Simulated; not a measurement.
# Atoms in BaTiO₃

BaTiO₃ (space group Amm2, No. 38), a = 3.924 Å, b = 5.588 Å and c = 5.598 Å. This is the relaxed structure, by LDA.

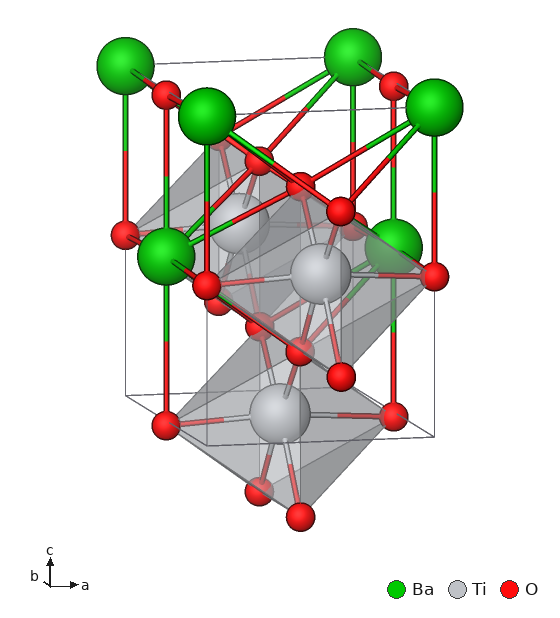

The Ti atoms sit inside the shaded polyhedra. The frame is the conventional cell. Atoms beyond the cell are drawn where they complete the neighbours of those inside.

Around each Ba lie twelve O, at the corners of a cuboctahedron, 2.73–2.86 Å away. Each Ti has six O neighbours, four at 1.88–1.97 Å and two at 2.08 Å, at the corners of a distorted octahedron. The BaO₁₂ cuboctahedra share faces and corners with one another. The TiO₆ octahedra share corners with one another. Each O is bound to four Ba and two Ti. The bonds link all atoms into one three-dimensional net.

The conventional cell holds 2 formula units in 122.8 Å³, which makes a density of 6.31 g/cm³.

Run time: 87 s on 4 threads of Arm Neoverse V1, shared host (cell relaxation, LDA, BaTiO3, 5 atoms, k-mesh 8×8×8, cutoff 420 eV).
